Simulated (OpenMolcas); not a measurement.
# Tc⁴⁺ among point charges: CASSCF and CASPT2 levels and susceptibility

How does a field of 5 point charges split the states of Tc⁴⁺, and what χT follows?

Program: OpenMolcas 26.06. Level of theory: state-averaged CASSCF and CASPT2, spin-orbit coupling by RASSI with atomic mean-field integrals. These are calculated values, not measurements, unless marked.

## 1. Starting point

```
Species                           : Tc⁴⁺ (technetium, Z = 43, 39 electrons)
Basis                             : ANO-RCC-VDZP [6s5p3d1f], 43 functions
Scalar Hamiltonian                : DKH2, point nucleus
Inactive shells                   : 1s 2s 2p 3s 3p 3d 4s 4p
Active space                      : 3 electrons in 5 orbitals (4d)
Some configurations of this space : 4d3
Orbitals                          : optimised for each spin and parity, averaged over all roots
```

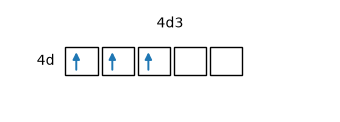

Outer shells as boxes.

The ion sits among 5 point charges of -1 e arranged as a square pyramid (C4v), 1.85 Å from the ion, with the axial distance 1.906 Å.

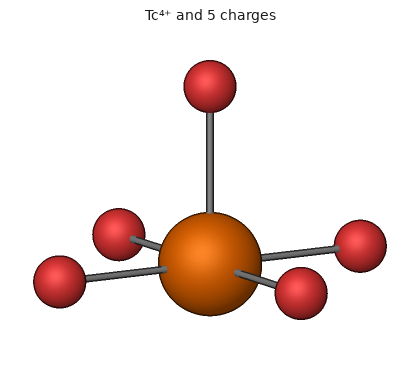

The ion and the point charges (red).

The work runs as a chain of OpenMolcas steps in one folder; each step below is one input file. Labels, J, g values, rates, χT and fits are worked out afterwards by a script from the matrices that RASSI stores.

## 2. One- and two-electron integrals

Input file a.inp:

```
&GATEWAY
Coord
1

Tc 0.0 0.0 0.0
Basis=ANO-RCC-VDZP
Group=NoSym
NoMove
AngMom=0.0 0.0 0.0
AMFI
XField
5 Angstrom 0
1.850000 0.000000 0.000000 -1.000000
0.000000 1.850000 0.000000 -1.000000
-1.850000 0.000000 0.000000 -1.000000
0.000000 -1.850000 0.000000 -1.000000
0.000000 0.000000 1.905500 -1.000000
&SEWARD
```

Started as:

```console
> OMP_NUM_THREADS=1 MOLCAS_MEM=1689 MOLCAS_PROJECT=a pymolcas a.inp > a.log
```

Standard output:

```text
Basis set label: TC.ANO-RCC...6S5P3D1F.

      Electronic valence basis set:
      ------------------
      Associated Effective Charge  43.000000 au
      Associated Actual Charge     43.000000 au
      Nuclear Model: Point charge

      Shell  nPrim  nBasis  Cartesian Spherical Contaminant
         s      21       6        X
         p      18       5        X
         d      13       3                 X
         f       6       1                 X
                  Relativistic Douglas-Kroll-Hess integrals:
                    - DKH order of Hamiltonian: 2
                    - DKH order of Properties : 0
                  Atomic mean-field integrals
```

## 3. Reference wave functions, quartets, 10 roots

Input file a.inp:

```
&RASSCF
FileOrb=start.orb
Symmetry=1
Spin=4
nActEl=3 0 0
Inactive=18
Ras2=5
CIRoot=10 10 1
SDav=10
CIMx=300
Iter=120 100
PrWF=0.3
OrbListing=Nothing
MaxOrb=0
>>> COPY $Project.JobIph JOB001
```

start.orb holds the contracted functions of the basis, ordered by shell, or the orbitals of the step before.

Standard output, cut to the lines that bear on the results:

```text
[...]
      Number of active orbitals                  5
[...]
      Spin quantum number                      1.5
[...]
      Active orbitals                            5
[...]
      Number of CSFs                            10
      Number of root(s) required                10
[...]
      Convergence after  7 iterations
[...]
      Natural orbitals and occupation numbers for root  1
      sym 1:   1.000000   1.000000   0.000000   1.000000   0.000000
      Natural orbitals and occupation numbers for root  2
      sym 1:   0.949760   0.949760   1.000000   0.050240   0.050240
      Natural orbitals and occupation numbers for root  3
      sym 1:   0.949760   0.050240   1.000000   0.949760   0.050240
::    RASSCF root number  1 Total energy:  -4284.88797855
::    RASSCF root number  2 Total energy:  -4284.87476243
::    RASSCF root number  3 Total energy:  -4284.87476243
[...]
::    RASSCF root number  7 Total energy:  -4284.84687893
::    RASSCF root number  8 Total energy:  -4284.80336302
::    RASSCF root number  9 Total energy:  -4284.78314098
::    RASSCF root number 10 Total energy:  -4284.78314098
```

## 4. Reference wave functions, doublets, 40 roots

Input file a.inp:

```
&RASSCF
FileOrb=start.orb
Symmetry=1
Spin=2
nActEl=3 0 0
Inactive=18
Ras2=5
CIRoot=40 40 1
SDav=40
CIMx=300
Iter=120 100
PrWF=0.3
OrbListing=Nothing
MaxOrb=0
>>> COPY $Project.JobIph JOB002
```

Started as:

```console
> OMP_NUM_THREADS=1 MOLCAS_MEM=1689 MOLCAS_PROJECT=a pymolcas a.inp > a.log
```

Standard output, cut to the lines that bear on the results:

```text
[...]
      Number of active orbitals                  5
[...]
      Spin quantum number                      0.5
[...]
      Active orbitals                            5
[...]
      Number of CSFs                            40
      Number of root(s) required                40
[...]
      Convergence after  6 iterations
[...]
      Natural orbitals and occupation numbers for root  1
      sym 1:   0.023584   1.614997   0.914633   0.322721   0.124064
      Natural orbitals and occupation numbers for root  2
      sym 1:   0.124064   0.322721   0.914633   1.614997   0.023584
      Natural orbitals and occupation numbers for root  3
      sym 1:   0.210926   0.970394   0.810474   0.970394   0.037812
::    RASSCF root number  1 Total energy:  -4284.81675647
::    RASSCF root number  2 Total energy:  -4284.81675647
::    RASSCF root number  3 Total energy:  -4284.81617222
[...]
::    RASSCF root number 27 Total energy:  -4284.73748531
::    RASSCF root number 28 Total energy:  -4284.73098329
::    RASSCF root number 29 Total energy:  -4284.72084314
::    RASSCF root number 30 Total energy:  -4284.71050221
```

## 5. RASSI: spin-orbit coupling between the states

Input file a.inp:

```
&RASSI
NrOfJobIphs=2 10 40
1 2 3 4 5 6 7 8 9 10
1 2 3 4 5 6 7 8 9 10 11 12 13 14 15 16 17 18 19 20 21 22 23 24 25 26 27
28 29 30 31 32 33 34 35 36 37 38 39 40
IphNames
JOB001
JOB002
EJob
SpinOrbit
DIPRint=1.0
SOCoupling=1000.0
Subsets=2
Property=9
'ANGMOM' 1 'ANGMOM' 2 'ANGMOM' 3 'MLTPL  1' 1 'MLTPL  1' 2 'MLTPL  1' 3
'AMFI' 1 'AMFI' 2 'AMFI' 3
SOProperty=3
'ANGMOM' 1 'ANGMOM' 2 'ANGMOM' 3
```

Standard output:

```text
SPIN-FREE ENERGIES:
  (Shifted by EMIN (a.u.) =      -4284.8879785497)

 SF State       Relative EMIN(au)   Rel lowest level(eV)    D:o, cm**(-1)      L_eff

     1             0.0000000000        0.0000000000              0.0000         3.0
     2             0.0132161158        0.3596288314           2900.6021         3.0
     3             0.0132161158        0.3596288314           2900.6021         3.0
     4             0.0240239536        0.6537250801           5272.6484         2.5
     5             0.0300432900        0.8175195692           6593.7400         3.0
     6             0.0410996190        1.1183776059           9020.3237         3.0
     7             0.0410996190        1.1183776059           9020.3237         3.0
    11             0.0712220821        1.9380515849          15631.4402         3.9
    12             0.0712220821        1.9380515849          15631.4402         3.9
    13             0.0718063310        1.9539498073          15759.6680         4.0
    14             0.0754410766        2.0528562736          16557.4025         4.1
    15             0.0770472681        2.0965629716          16909.9208         4.3
     8             0.0846155318        2.3025059172          18570.9626         1.9
    16             0.0848051334        2.3076652406          18612.5754         4.4
    17             0.0848051334        2.3076652406          18612.5754         4.4
    18             0.0858025910        2.3348074440          18831.4920         4.4
    19             0.0881355454        2.3982903686          19343.5163         3.9
    20             0.0902815323        2.4566856455          19814.5060         4.5
    21             0.0910219197        2.4768326149          19977.0023         3.7
    22             0.0910219197        2.4768326149          19977.0023         3.7
    23             0.0926096508        2.5200369790          20325.4690         3.7
    24             0.0975835518        2.6553837191          21417.1141         3.5
     9             0.1048375736        2.8527757071          23009.1878         1.1
    10             0.1048375736        2.8527757071          23009.1878         1.1
    25             0.1050377783        2.8582235559          23053.1277         3.2
    26             0.1050377783        2.8582235559          23053.1277         3.2
    27             0.1163541589        3.1661579600          25536.7861         3.3
    28             0.1171752113        3.1884999341          25716.9863         1.9
    29             0.1198112454        3.2602300739          26295.5289         3.8
    30             0.1217747510        3.3136597853          26726.4686         4.2
    31             0.1217747510        3.3136597853          26726.4686         4.2
    32             0.1271296625        3.4593743487          27901.7358         4.2
    33             0.1271296625        3.4593743487          27901.7358         4.2
    34             0.1288781450        3.5069529825          28285.4834         3.9
    35             0.1404033714        3.8205703686          30814.9782         4.8
    36             0.1504932390        4.0951296529          33029.4481         3.9
    37             0.1504932390        4.0951296529          33029.4481         3.9
    38             0.1569952623        4.2720587216          34456.4773         3.6
    39             0.1671354143        4.5479863146          36681.9834         2.9
    40             0.1774763354        4.8293771113          38951.5533         2.9
Eigenvalues of complex Hamiltonian:
   -----------------------------------
  (Shifted by EMIN (a.u.) =      -4284.8879785497)

 SO State       Relative EMIN(au)   Rel lowest level(eV)    D:o, cm**(-1)     J-value

     1            -0.0033883999        0.0000000000              0.0000         1.9
     2            -0.0033883999        0.0000000000              0.0000         1.9
     3            -0.0024167711        0.0264393689            213.2479         2.2
     4            -0.0024167711        0.0264393689            213.2479         2.2
     5             0.0085279559        0.3242605602           2615.3378         2.2
     6             0.0085279559        0.3242605602           2615.3378         2.2
     7             0.0124337306        0.4305421061           3472.5563         3.0
     8             0.0124337306        0.4305421061           3472.5563         3.0
     9             0.0131404405        0.4497726608           3627.6612         2.2
    10             0.0131404405        0.4497726608           3627.6612         2.2
    11             0.0153657240        0.5103257105           4116.0544         2.5
    12             0.0153657240        0.5103257105           4116.0544         2.5
    13             0.0223693529        0.7009041617           5653.1733         2.4
    14             0.0223693529        0.7009041617           5653.1733         2.4
    15             0.0238454585        0.7410710423           5977.1411         2.9
    16             0.0238454585        0.7410710423           5977.1411         2.9
    17             0.0271808528        0.8318317436           6709.1755         2.4
    18             0.0271808528        0.8318317436           6709.1755         2.4
    19             0.0293423332        0.8906486219           7183.5656         2.4
    20             0.0293423332        0.8906486219           7183.5656         2.4
    21             0.0406343199        1.1979192335           9661.8702         3.0
    22             0.0406343199        1.1979192335           9661.8702         3.0
    23             0.0419085791        1.2325935922           9941.5378         2.9
    24             0.0419085791        1.2325935922           9941.5378         2.9
    25             0.0423812241        1.2454549172          10045.2714         3.2
    26             0.0423812241        1.2454549172          10045.2714         3.2
    27             0.0426653167        1.2531854711          10107.6225         3.7
    28             0.0426653167        1.2531854711          10107.6225         3.7
    29             0.0677287208        1.9351954423          15608.4039         3.6
    30             0.0677287208        1.9351954423          15608.4039         3.6
    31             0.0683082750        1.9509659131          15735.6013         3.4
    32             0.0683082750        1.9509659131          15735.6013         3.4
    33             0.0735515407        2.0936424433          16886.3651         3.5
    34             0.0735515407        2.0936424433          16886.3651         3.5
    35             0.0745970725        2.1220928127          17115.8328         3.7
    36             0.0745970725        2.1220928127          17115.8328         3.7
    37             0.0751243939        2.1364419582          17231.5665         3.2
    38             0.0751243939        2.1364419582          17231.5665         3.2
    39             0.0816425863        2.3138110091          18662.1444         2.7
    40             0.0816425863        2.3138110091          18662.1444         2.7
    41             0.0817442445        2.3165772711          18684.4558         2.5
Weights of the five most important spin-orbit-free states for each spin-orbit state.

 SO State  Total energy (au)           Spin-free states, spin, and weights
 -------------------------------------------------------------------------------------------------------
    1        -0.003388       1 1.5  0.8148    3 1.5  0.0862    2 1.5  0.0862    5 1.5  0.0031   27 0.5  0.0024
    2        -0.003388       1 1.5  0.8148    3 1.5  0.0862    2 1.5  0.0862    5 1.5  0.0031   27 0.5  0.0024
    3        -0.002417       1 1.5  0.9112    2 1.5  0.0258    3 1.5  0.0258    5 1.5  0.0255    4 1.5  0.0018
    4        -0.002417       1 1.5  0.9112    2 1.5  0.0258    3 1.5  0.0258    5 1.5  0.0255    4 1.5  0.0018
    5         0.008528       3 1.5  0.4590    2 1.5  0.4590    1 1.5  0.0477    7 1.5  0.0116    6 1.5  0.0116
    6         0.008528       3 1.5  0.4590    2 1.5  0.4590    1 1.5  0.0477    7 1.5  0.0116    6 1.5  0.0116
    7         0.012434       2 1.5  0.4149    3 1.5  0.4149    1 1.5  0.1250    4 1.5  0.0316   23 0.5  0.0033
    8         0.012434       2 1.5  0.4149    3 1.5  0.4149    1 1.5  0.1250    4 1.5  0.0316   23 0.5  0.0033
    9         0.013140       3 1.5  0.3878    2 1.5  0.3878    4 1.5  0.1481    1 1.5  0.0376    7 1.5  0.0134
   10         0.013140       3 1.5  0.3878    2 1.5  0.3878    4 1.5  0.1481    1 1.5  0.0376    7 1.5  0.0134
   11         0.015366       2 1.5  0.4729    3 1.5  0.4729    1 1.5  0.0139    7 1.5  0.0109    6 1.5  0.0109
   12         0.015366       2 1.5  0.4729    3 1.5  0.4729    1 1.5  0.0139    6 1.5  0.0109    7 1.5  0.0109
```

These steps: 15 s of run time, 1 thread, shared host.

Spin-free states:

```csv
state,degeneracy,E (cm-1),free-ion L (%)
quartet,1,0,F (100)
quartet,2,2901,F (97)
quartet,1,5273,F (66)
quartet,1,6594,F (100)
quartet,2,9020,F (99)
doublet,2,15631,G (52)
doublet,1,15760,G (79)
doublet,1,16557,G (73)
doublet,1,16910,H (49)
quartet,1,18571,P (66)
doublet,2,18613,G (55)
doublet,1,18831,H (57)
doublet,1,19344,G (94)
doublet,1,19815,H (63)
doublet,2,19977,G (49)
doublet,1,20325,G (62)
doublet,1,21417,D (49)
quartet,2,23009,P (96)
doublet,2,23053,P (51)
doublet,1,25537,D (62)
doublet,1,25717,P (77)
doublet,1,26296,H (51)
doublet,2,26726,H (62)
doublet,2,27902,H (57)
```

With spin-orbit coupling:

| E (cm-1) | Degeneracy | 2S+1 | g |
| --- | --- | --- | --- |
| 0.0 | 2 | 4 | 1.48 2.46 2.46 |
| 213.2 | 2 | 4 | 0.09 0.09 4.60 |
| 2615 | 2 | 4 | 1.60 2.12 2.12 |
| 3473 | 2 | 4 | 1.34 3.51 3.51 |
| 3628 | 2 | 4 | 0.08 2.69 2.69 |
| 4116 | 2 | 4 | 2.94 3.52 3.52 |
| 5653 | 2 | 4 | 0.38 0.38 4.66 |
| 5977 | 2 | 4 | 1.57 3.51 3.51 |
| 6709 | 2 | 4 | 1.75 2.85 2.85 |
| 7184 | 2 | 4 | 0.61 0.61 6.58 |
| 9662 | 2 | 4 | 3.18 3.84 3.84 |
| 9942 | 2 | 4 | 2.60 4.02 4.02 |
| 10045 | 2 | 4 | 2.11 4.60 4.60 |
| 10108 | 2 | 4 | 1.29 5.22 5.22 |
| 15608 | 2 | 2 | 0.87 0.87 3.65 |
| 15736 | 2 | 2 | 0.76 1.44 1.44 |
| 16886 | 2 | 2 | 1.30 1.80 1.80 |
| 17116 | 2 | 2 | 0.20 0.20 0.72 |
| 17232 | 2 | 2 | 1.59 2.28 2.28 |
| 18662 | 2 | 4 | 1.49 1.49 1.80 |
| 18684 | 2 | 4 | 0.74 0.74 3.38 |
| 18922 | 2 | 2 | 0.56 0.57 0.57 |
| 19417 | 2 | 2 | 0.40 1.06 1.06 |
| 19857 | 2 | 2 | 0.76 3.11 3.11 |

The table of states holds 24 of 37 computed; the rest, higher up, is left out. Principal g values are given for doublets only; a zero marks a field direction without first-order Zeeman splitting.

Powder χT (cm³ K/mol): 0.45 at 2 K, 0.46 at 5 K, 0.46 at 10 K, 0.48 at 20 K, 0.53 at 50 K, 0.62 at 100 K, 0.69 at 150 K, 0.74 at 200 K, 0.78 at 250 K, 0.82 at 300 K.

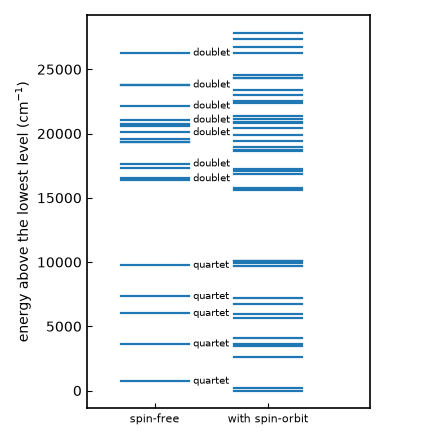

The states in the field without (left) and with (right) spin-orbit coupling.

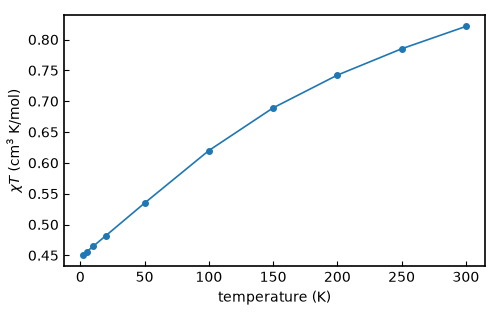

χT against temperature.

Orbitals of the lowest block (energies include the constant potential of the surroundings):

```csv
shell,space,energy (hartree),mean occupation,⟨r²⟩ (bohr²)
1s,inactive,-777.6928,2.000,0.00155
2s,inactive,-114.1402,2.000,0.0262
2p,inactive,-102.0075,6.000,0.0207
3s,inactive,-21.4001,2.000,0.195
3p,inactive,-17.2989,6.000,0.199
3d,inactive,-10.6407,10.000,0.189
4s,inactive,-3.5714,2.000,1.26
4p,inactive,-2.3074,6.000,1.50
4d,RAS2,,3.000,2.48
```

(Part 1 of 2 ends here.)

Cost: of two timed runs behind this, the shorter took 5.3 s of wall time and the longer 15 s, on one thread (processor not recorded).
